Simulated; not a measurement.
**Geometry relaxation, with input and output: Ta12O (part 1 of 2)**

The run: geometry relaxation of Ta12O (slab, 13 atoms in the cell). Method and program: DFT PBE, scalar-relativistic, plane waves, PAW, PAW set soft_1, no spin polarisation.

The structure derives from an entry of the Crystallography Open Database. The input holds or restrains some coordinates. Forces given for the steps count only the free coordinates. Figures and captions count atoms from 1; the log counts them from 0 in places.

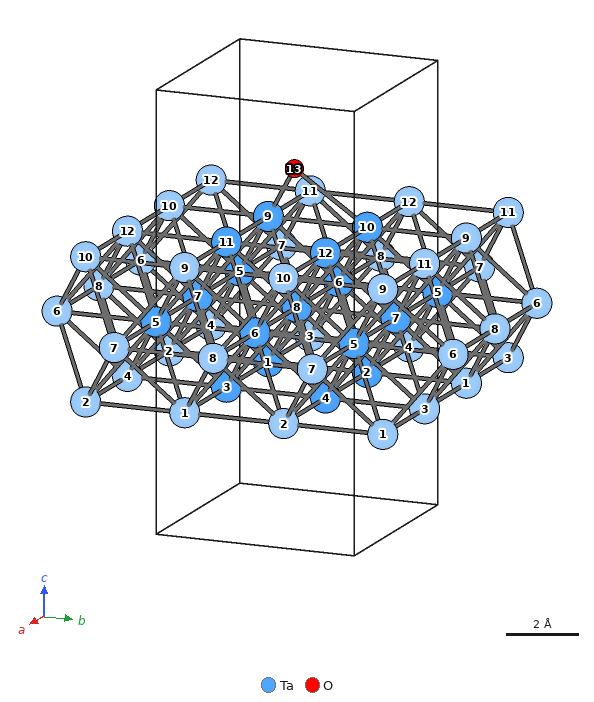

**Figure 1.** The starting structure (ball-and-stick view of the cell of the calculation, with the vacuum cut short, seen slightly off an axis; neighbours outside the cell are drawn fainter; atoms are numbered from 1 in the order of the input). An atom can appear more than once, as a periodic image.

Input
```yaml
crystal:
  lattice:
    - [5.9723607034, 0.0, 0.0]
    - [0.0, 5.9723607034, 0.0]
    - [0.0, 0.0, 19.6753827761]
  atoms:
    - { symbol: Ta, position: [0.25, 0.25, 0.2032997297] }
    - { symbol: Ta, position: [0.25, 0.75, 0.2032997297] }
    - { symbol: Ta, position: [0.75, 0.25, 0.2032997297] }
    - { symbol: Ta, position: [0.75, 0.75, 0.2032997297] }
    - { symbol: Ta, position: [0.0, 0.0, 0.3094166867] }
    - { symbol: Ta, position: [0.0, 0.5, 0.3094166867] }
    - { symbol: Ta, position: [0.5, 0.0, 0.3094166867] }
    - { symbol: Ta, position: [0.5, 0.5, 0.3094166867] }
    - { symbol: Ta, position: [0.25, 0.25, 0.4155132771] }
    - { symbol: Ta, position: [0.25, 0.75, 0.4155132771] }
    - { symbol: Ta, position: [0.75, 0.25, 0.4155132771] }
    - { symbol: Ta, position: [0.75, 0.75, 0.4155132771] }
    - { symbol: O, position: [0.3333333333, 0.4166666667, 0.496833169] }
basis:
  ecutwfc: 420
kpoints:
  mp_grid: { grid: [5, 5, 1] }
hamiltonian:
  xc: pbe
  pseudopotentials: { kind: paw, paw: { folder: soft_1 } }
scf:
  occupations: { method: gaussian, width: 0.1 }
output:
  forces: true
  eigenvalues: true
relax:
  adjacent_minimum: "off"
  f_tol: 0.025
  max_steps: 16
  constraints:
    - { sites: [0, 1, 2, 3, 4, 5, 6, 7, 8, 9, 10, 11] }
    - { sites: [12], fix: xy }
efield:
  axis: 3
  dipole_correction: true
  ramp_width: 0.04
```

Run on 4 threads of Arm Neoverse V2, 24 GiB of memory available, shared host.

Run as:
```bash
dft run input.yaml --threads 4 --pin off --max-ram 12288MiB --backend cpu --events-out ev --progress --plain --runs-dir out
```

Log
```
Engine: dft, aarch64-unknown-linux-gnu
Pseudopotentials: kind: paw
Pseudopotential: Ta, paw, valence charge 13, recommended cutoff 420 eV (normal), [file]
Pseudopotential: O, paw, valence charge 6, recommended cutoff 420 eV (normal), [file]
Functional definition: PBE
  parameter kappa = 0.804
  parameter beta = 0.06672455060314922
  exchange = pbe_x(kappa = kappa, mu = beta*pi^2/3)
  correlation = pbe_c(beta = beta)
Crystal: 13 atoms, lattice volume = 701.803 Å³
Basis set: ecut = 420 eV, 13665 PW (Γ), exchange–correlation on 80×80×270 points (8 copies of the dense FFT grid, shifted against one another)
Bands: 98, of which v1, the nominal top of the filled ones, is band 81 counted from 1 (80 counted from 0)
Symmetry: 1 space group operations
Space group: P1 (ITA 1), of the structure as read, at distance tolerance 8.9e-5 Å
k-points: 13 of 25 (time reversal used)
Non-local potential: Ta, projectors of the file, l = 0: 3, l = 1: 2, l = 2: 2, l = 3: 1
Non-local potential: O, projectors of the file, l = 0: 2, l = 1: 2, l = 2: 1
PAW form: soft (Blöchl's): semilocal exchange-correlation on the pseudo side does not see the compensation charge
PAW one-centre angular grid: Ta, 590 points (default); XC on 64 Gauss nodes
PAW one-centre angular grid: O, 110 points (default); XC on 64 Gauss nodes
Initial density: superposition of atomic densities (neutral atoms: chi_scale 0, normalization atom)
Initial wavefunctions: pseudopotential atomic-orbital guess
Functional: x = pbe(κ = 0.804, μ = 0.2195149727645171), c = pbe(β = 0.06672455060314922)
SCF iter   1: F=—  HF=-119763.995380 eV  |F-HF|=—  |Δ(HF+E_count)|=         —  Δρ=5.01e-2  dr2=9.30e1  ethr=3.10e-3  p=-0.000 e·Å  D=-2.51e-6 V/Å  ΔV_dip=0.00 eV  dr2_dipole=2.32e0  V_vac-E_F(+/−)=6.56/6.56 eV  ⟨swp⟩=9.4  Hψ=6131  notcnv=0
efield: sawtooth ramp at fractional position 0.8301 (placed from the atoms, in the widest stretch of the axis that holds none; the zero of the levels goes with the place), width 0.0400; the density the first Hamiltonian is built on has a dipole p = -0.000 e·Å; the dipole correction subtracts the counter field D = -2.51e-6 V/Å, which shifts the + side's vacuum level by +0.00 eV against the − side's; the planar-averaged density in the ramp window peaks in size at 3.5e-6 e/Å³
preconditioner: auto → LDOS  [metal: Δε(μ)=0.016 eV  Ē_g=4.047 eV  σ=0.100 eV  W_gap=0.09  n_scr=104 (ndim 8)  ℏωp=11.2 eV  f_vac=0.553  D(μ)=19.22/eV (n_scr^D=128)  β→1.0]
SCF iter   2: F=—  HF=-119760.955777 eV  |F-HF|=—  |Δ(HF+E_count)|=    3.04e0  Δρ=8.96e-2  dr2=8.34e1  ethr=3.10e-3  p=-0.162 e·Å  D=-4.19e-2 V/Å  ΔV_dip=0.82 eV  dr2_dipole=6.86e0  V_vac-E_F(+/−)=4.59/3.77 eV  ⟨swp⟩=5.0  Hψ=3333  notcnv=0  defer=72
SCF iter   3: F=—  HF=-119753.377372 eV  |F-HF|=—  |Δ(HF+E_count)|=    7.58e0  Δρ=1.24e-2  dr2=1.54e0  ethr=3.10e-3  p=-0.117 e·Å  D=-3.02e-2 V/Å  ΔV_dip=0.60 eV  dr2_dipole=1.59e-2  V_vac-E_F(+/−)=5.43/4.83 eV  ⟨swp⟩=3.3  Hψ=2677  notcnv=0  defer=80
SCF iter   4: F=—  HF=-119753.370605 eV  |F-HF|=—  |Δ(HF+E_count)|=   6.77e-3  Δρ=3.19e-3  dr2=1.42e-1  ethr=9.51e-4  p=-0.120 e·Å  D=-3.08e-2 V/Å  ΔV_dip=0.61 eV  dr2_dipole=8.30e-3  V_vac-E_F(+/−)=5.23/4.63 eV  ⟨swp⟩=2.0  Hψ=1874  notcnv=0  defer=80
SCF iter   5: F=—  HF=-119753.386855 eV  |F-HF|=—  |Δ(HF+E_count)|=   1.63e-2  Δρ=1.19e-3  dr2=1.74e-2  ethr=8.76e-5  p=-0.126 e·Å  D=-3.24e-2 V/Å  ΔV_dip=0.64 eV  dr2_dipole=2.47e-3  V_vac-E_F(+/−)=5.18/4.54 eV  ⟨swp⟩=2.0  Hψ=1735  notcnv=0  defer=80
SCF iter   6: F=—  HF=-119753.387366 eV  |F-HF|=—  |Δ(HF+E_count)|=   5.11e-4  Δρ=4.18e-4  dr2=3.36e-3  ethr=1.07e-5  p=-0.119 e·Å  D=-3.07e-2 V/Å  ΔV_dip=0.60 eV  dr2_dipole=6.40e-4  V_vac-E_F(+/−)=5.15/4.54 eV  ⟨swp⟩=2.2  Hψ=1956  notcnv=0  defer=80
SCF iter   7: F=—  HF=-119753.387348 eV  |F-HF|=—  |Δ(HF+E_count)|=   1.84e-5  Δρ=1.84e-4  dr2=5.48e-4  ethr=2.08e-6  p=-0.116 e·Å  D=-2.99e-2 V/Å  ΔV_dip=0.59 eV  dr2_dipole=5.23e-5  V_vac-E_F(+/−)=5.13/4.54 eV  ⟨swp⟩=2.0  Hψ=1692  notcnv=0  defer=80
SCF iter   8: F=—  HF=-119753.387353 eV  |F-HF|=—  |Δ(HF+E_count)|=   5.56e-6  Δρ=5.33e-5  dr2=4.33e-5  ethr=3.38e-7  p=-0.114 e·Å  D=-2.93e-2 V/Å  ΔV_dip=0.58 eV  dr2_dipole=1.25e-9  V_vac-E_F(+/−)=5.11/4.54 eV  ⟨swp⟩=2.0  Hψ=1639  notcnv=0  defer=80
SCF iter   9: F=-119753.387358 eV  HF=-119753.387359 eV  |F-HF|=1.31e-6  |Δ(HF+E_count)|=   5.68e-6  Δρ=1.61e-5  dr2=5.95e-6  ethr=9.65e-9  p=-0.113 e·Å  D=-2.91e-2 V/Å  ΔV_dip=0.57 eV  dr2_dipole=2.92e-7  V_vac-E_F(+/−)=5.11/4.54 eV  ⟨swp⟩=20.1  Hψ=7213  notcnv=0
SCF 1 converged in 9 iterations: F = -119753.387358 eV  dr2 = 5.95e-6
  greatest PAW one-centre occupation: 0.999 electrons in one spin orbital (limit 2), on the Ta atom at site 4 (counted from 0), in its partial waves of l = 0
relax step   1: F+E_penalty+E_count = -119753.38735767 eV  Δ(F+E_penalty+E_count) = +0.000e0 eV  max|allowed force component| = 2.628e0 eV/Å  Δτ_max = 0.0000 Å  (9 SCF iters, dr2 threshold 1.56e-5 eV, accepted)
Initial density: handed on by an earlier stage of this run
Initial wavefunctions: those handed on with the density
iter 1 solved again at ethr=6.61e-5 eV; its pass at ethr=3.10e-3 eV (dr2=1.07e-1 eV) is discarded
SCF iter   1: F=—  HF=-119753.641631 eV  |F-HF|=—  |Δ(HF+E_count)|=         —  Δρ=4.22e-3  dr2=1.09e-1  ethr=6.61e-5  p=-0.113 e·Å  D=-2.91e-2 V/Å  ΔV_dip=0.57 eV  dr2_dipole=1.01e-2  V_vac-E_F(+/−)=5.11/4.54 eV  ⟨swp⟩=2.0  Hψ=4070  notcnv=0  defer=80
efield: sawtooth ramp at fractional position 0.8301 (handed on by an earlier solve), width 0.0400; the density the first Hamiltonian is built on has a dipole p = -0.113 e·Å; the dipole correction subtracts the counter field D = -2.91e-2 V/Å, which shifts the + side's vacuum level by +0.57 eV against the − side's; the planar-averaged density in the ramp window peaks in size at 5.6e-6 e/Å³
preconditioner: auto → LDOS  [metal: Δε(μ)=0.010 eV  Ē_g=3.411 eV  σ=0.100 eV  W_gap=0.05  n_scr=104 (ndim 8)  ℏωp=11.2 eV  f_vac=0.561  D(μ)=14.46/eV (n_scr^D=84)  β→1.0]
SCF iter   2: F=—  HF=-119753.612675 eV  |F-HF|=—  |Δ(HF+E_count)|=   2.90e-2  Δρ=1.96e-3  dr2=2.74e-2  ethr=6.61e-5  p=-0.058 e·Å  D=-1.51e-2 V/Å  ΔV_dip=0.30 eV  dr2_dipole=1.22e-4  V_vac-E_F(+/−)=4.84/4.55 eV  ⟨swp⟩=3.0  Hψ=2182  notcnv=0  defer=80
SCF iter   3: F=—  HF=-119753.606679 eV  |F-HF|=—  |Δ(HF+E_count)|=   6.00e-3  Δρ=4.31e-4  dr2=2.37e-3  ethr=1.69e-5  p=-0.065 e·Å  D=-1.67e-2 V/Å  ΔV_dip=0.33 eV  dr2_dipole=1.61e-4  V_vac-E_F(+/−)=4.88/4.55 eV  ⟨swp⟩=2.8  Hψ=2134  notcnv=0  defer=80
SCF iter   4: F=—  HF=-119753.606604 eV  |F-HF|=—  |Δ(HF+E_count)|=   7.57e-5  Δρ=1.33e-4  dr2=3.39e-4  ethr=1.46e-6  p=-0.061 e·Å  D=-1.58e-2 V/Å  ΔV_dip=0.31 eV  dr2_dipole=3.42e-5  V_vac-E_F(+/−)=4.86/4.55 eV  ⟨swp⟩=2.8  Hψ=2164  notcnv=0  defer=80
SCF iter   5: F=—  HF=-119753.606658 eV  |F-HF|=—  |Δ(HF+E_count)|=   5.38e-5  Δρ=7.84e-5  dr2=1.21e-4  ethr=2.09e-7  p=-0.060 e·Å  D=-1.54e-2 V/Å  ΔV_dip=0.30 eV  dr2_dipole=5.37e-6  V_vac-E_F(+/−)=4.85/4.55 eV  ⟨swp⟩=2.7  Hψ=1856  notcnv=0  defer=80
SCF iter   6: F=-119753.606659 eV  HF=-119753.606660 eV  |F-HF|=7.56e-7  |Δ(HF+E_count)|=   2.46e-6  Δρ=1.62e-5  dr2=2.92e-6  ethr=6.17e-8  p=-0.059 e·Å  D=-1.53e-2 V/Å  ΔV_dip=0.30 eV  dr2_dipole=3.96e-7  V_vac-E_F(+/−)=4.85/4.55 eV  ⟨swp⟩=13.9  Hψ=5974  notcnv=0
SCF 2 converged in 6 iterations: F = -119753.606659 eV  dr2 = 2.92e-6
relax step   2: F+E_penalty+E_count = -119753.60665929 eV  Δ(F+E_penalty+E_count) = -2.193e-1 eV  max|allowed force component| = 1.572e-1 eV/Å  Δτ_max = 0.1467 Å  (6 SCF iters, dr2 threshold 1.00e-4 eV, accepted)
SCF iter   1: F=—  HF=-119753.607390 eV  |F-HF|=—  |Δ(HF+E_count)|=         —  Δρ=2.39e-4  dr2=3.94e-4  ethr=1.95e-6  p=-0.059 e·Å  D=-1.53e-2 V/Å  ΔV_dip=0.30 eV  dr2_dipole=3.75e-5  V_vac-E_F(+/−)=4.85/4.55 eV  ⟨swp⟩=2.8  Hψ=2495  notcnv=0
efield: sawtooth ramp at fractional position 0.8301 (handed on by an earlier solve), width 0.0400; the density the first Hamiltonian is built on has a dipole p = -0.059 e·Å; the dipole correction subtracts the counter field D = -1.53e-2 V/Å, which shifts the + side's vacuum level by +0.30 eV against the − side's; the planar-averaged density in the ramp window peaks in size at 5.7e-6 e/Å³
preconditioner: auto → LDOS  [metal: Δε(μ)=0.009 eV  Ē_g=3.413 eV  σ=0.100 eV  W_gap=0.05  n_scr=104 (ndim 8)  ℏωp=11.2 eV  f_vac=0.561  D(μ)=14.15/eV (n_scr^D=74)  β→1.0]
SCF iter   2: F=—  HF=-119753.607246 eV  |F-HF|=—  |Δ(HF+E_count)|=   1.44e-4  Δρ=1.06e-4  dr2=9.39e-5  ethr=2.43e-7  p=-0.056 e·Å  D=-1.45e-2 V/Å  ΔV_dip=0.29 eV  dr2_dipole=1.37e-6  V_vac-E_F(+/−)=4.83/4.55 eV  ⟨swp⟩=3.0  Hψ=2469  notcnv=0
SCF iter   3: F=—  HF=-119753.607229 eV  |F-HF|=—  |Δ(HF+E_count)|=   1.74e-5  Δρ=2.37e-5  dr2=8.38e-6  ethr=5.79e-8  p=-0.057 e·Å  D=-1.46e-2 V/Å  ΔV_dip=0.29 eV  dr2_dipole=6.40e-7  V_vac-E_F(+/−)=4.83/4.55 eV  ⟨swp⟩=2.7  Hψ=2215  notcnv=0
SCF iter   4: F=-119753.607229 eV  HF=-119753.607230 eV  |F-HF|=6.14e-7  |Δ(HF+E_count)|=   1.04e-6  Δρ=8.46e-6  dr2=1.47e-6  ethr=9.53e-10  p=-0.057 e·Å  D=-1.46e-2 V/Å  ΔV_dip=0.29 eV  dr2_dipole=1.55e-7  V_vac-E_F(+/−)=4.83/4.55 eV  ⟨swp⟩=11.8  Hψ=6243  notcnv=0
SCF 3 converged in 4 iterations: F = -119753.607229 eV  dr2 = 1.47e-6
relax step   3: F+E_penalty+E_count = -119753.60722901 eV  Δ(F+E_penalty+E_count) = -5.697e-4 eV  max|allowed force component| = 1.328e-2 eV/Å  Δτ_max = 0.0079 Å  (4 SCF iters, dr2 threshold 1.54e-6 eV, accepted)
iter 1 solved again at ethr=9.11e-10 eV; its pass at ethr=3.10e-3 eV (dr2=1.48e-6 eV) is discarded
SCF iter   1: F=—  HF=-119753.607020 eV  |F-HF|=—  |Δ(HF+E_count)|=         —  Δρ=8.46e-6  dr2=1.48e-6  ethr=9.11e-10  p=-0.057 e·Å  D=-1.46e-2 V/Å  ΔV_dip=0.29 eV  dr2_dipole=1.57e-7  V_vac-E_F(+/−)=4.83/4.55 eV  ⟨swp⟩=1.0  Hψ=3042  notcnv=0
efield: sawtooth ramp at fractional position 0.8301 (handed on by an earlier solve), width 0.0400; the density the first Hamiltonian is built on has a dipole p = -0.057 e·Å; the dipole correction subtracts the counter field D = -1.46e-2 V/Å, which shifts the + side's vacuum level by +0.29 eV against the − side's; the planar-averaged density in the ramp window peaks in size at 5.7e-6 e/Å³
preconditioner: auto → LDOS  [metal: Δε(μ)=0.009 eV  Ē_g=3.413 eV  σ=0.100 eV  W_gap=0.05  n_scr=104 (ndim 8)  ℏωp=11.2 eV  f_vac=0.561  D(μ)=14.13/eV (n_scr^D=74)  β→1.0]
SCF iter   2: F=—  HF=-119753.607230 eV  |F-HF|=—  |Δ(HF+E_count)|=   2.10e-4  Δρ=5.20e-6  dr2=5.15e-7  ethr=9.11e-10  p=-0.056 e·Å  D=-1.46e-2 V/Å  ΔV_dip=0.29 eV  dr2_dipole=5.21e-8  V_vac-E_F(+/−)=4.83/4.55 eV  ⟨swp⟩=2.0  Hψ=2094  notcnv=0
SCF iter   3: F=—  HF=-119753.607230 eV  |F-HF|=—  |Δ(HF+E_count)|=   1.36e-7  Δρ=2.93e-6  dr2=1.24e-7  ethr=3.18e-10  p=-0.056 e·Å  D=-1.46e-2 V/Å  ΔV_dip=0.29 eV  dr2_dipole=6.14e-9  V_vac-E_F(+/−)=4.83/4.55 eV  ⟨swp⟩=2.0  Hψ=2108  notcnv=0
SCF iter   4: F=-119753.607230 eV  HF=-119753.607230 eV  |F-HF|=2.01e-9  |Δ(HF+E_count)|=   4.82e-8  Δρ=3.96e-7  dr2=1.50e-9  ethr=6.17e-11  p=-0.056 e·Å  D=-1.45e-2 V/Å  ΔV_dip=0.29 eV  dr2_dipole=3.43e-11  V_vac-E_F(+/−)=4.83/4.55 eV  ⟨swp⟩=5.4  Hψ=4408  notcnv=0
SCF 4 converged in 4 iterations: F = -119753.607230 eV  dr2 = 1.50e-9
relax step   4: F+E_penalty+E_count = -119753.60723017 eV  Δ(F+E_penalty+E_count) = -1.163e-6 eV  max|allowed force component| = 1.333e-2 eV/Å  Δτ_max = 0.0000 Å  (4 SCF iters, accepted)
```

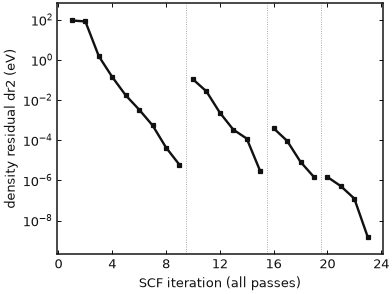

**Figure 2.** Convergence of the self-consistent field: density residual dr2 against the SCF iteration. The dotted lines part the SCF passes of the relaxation: geometry steps, rejected trials and re-solves on a re-selected basis. The passes take 9, 6, 4 and 4 iterations.

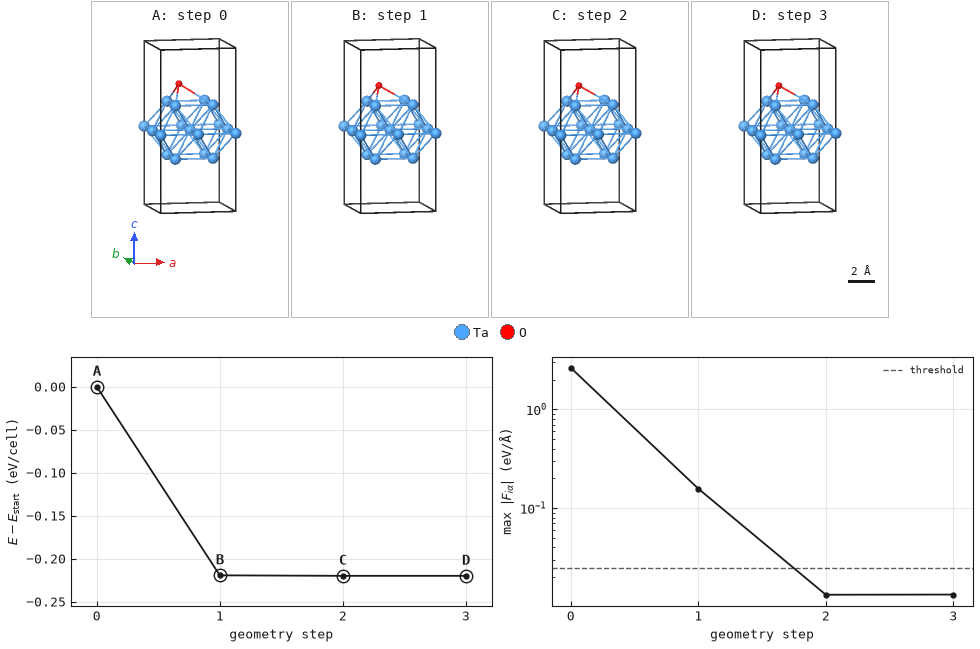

**Figure 3.** Frames of the restrained relaxation (ball-and-stick view of the cell of the calculation, with the vacuum cut short, seen slightly off an axis) above the curves, on which the letters mark them (the first geometry is step 0 here and step 1 in the log).

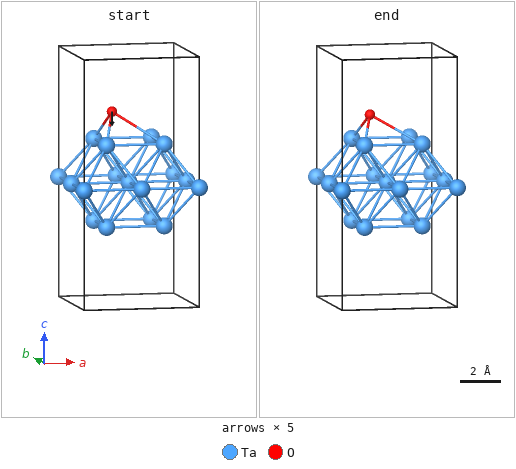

**Figure 4.** Before (left) and after (right) the restrained relaxation, at one scale (ball-and-stick view of the cell of the calculation, with the vacuum cut short, seen slightly off an axis). The black arrows give the displacements, magnified 5 times. O13 moves most: 0.15 Å. Ta stays in place. The cell doesn't change. Among the contacts that change: Ta9–O13 1.949 → 1.824 Å, Ta10–O13 2.602 → 2.510 Å, Ta11–O13 3.121 → 3.045 Å. Among the angles that change: Ta9–O13–Ta10 80.6° → 85.6°, Ta10–O13–Ta11 94.7° → 98.5°, Ta9–O13–Ta11 67.7° → 70.6°. After 3 geometry steps the energy has fallen by 0.220 eV per cell of the calculation. The largest force component goes from 2.6 to 0.013 eV/Å. (Atoms are counted from 1 in the order of the input.)
